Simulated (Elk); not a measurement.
# PbF₂: which peaks come from the k-mesh?

Fluorocronite (PbF₂), space group Fm3̄m (No. 225), a = 5.927 Å. Two runs with PBE in Elk differ in the mesh of k-points alone. The plot shows ε₂, with Lorentzian lines of 0.30 eV full width.

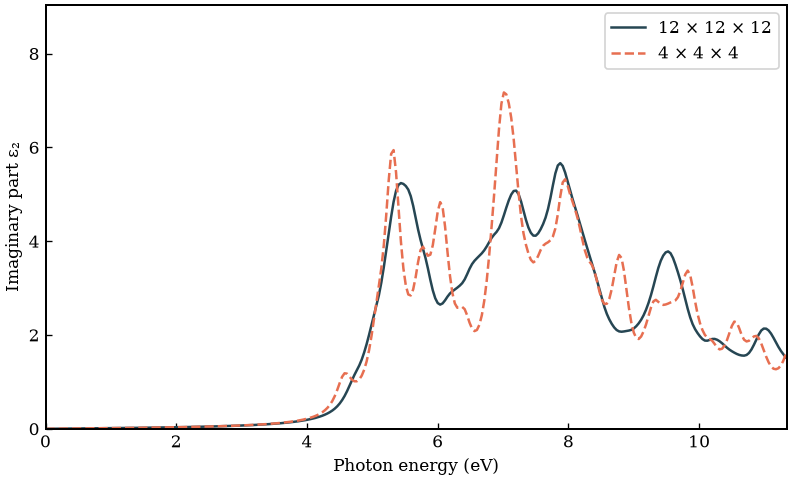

The two curves differ by up to 37 % of the tallest peak. The coarse mesh has peaks at 6.0, 7.0 and 8.8 eV where the fine one gives less than two thirds of the height. With few points each transition shows as a line of its own, so such peaks belong largely to the sampling, not to the crystal. The dielectric constant ε∞ is less sensitive: 3.62 on the coarse mesh and 3.61 on the fine one.

Unless a measurement is named, the values are calculated.

Wall times in the study that this comes from, which may hold more runs than are used here (Elk, PBE, LAPW, PbF2, 3 atoms), all on 4 threads of Intel Xeon Platinum 8375C at 2.90GHz (Ice Lake), shared host:

| run | k-mesh | wall time |
| --- | --- | --- |
| SCF | 4×4×4 | 7.3 s |
| independent-particle spectrum | 4×4×4 | 0.75 s |
| SCF | 12×12×12 | 16 s |
| independent-particle spectrum | 12×12×12 | 4.4 s |

Each time is that of one step. Some steps read the files of earlier runs, which need not all be listed here.
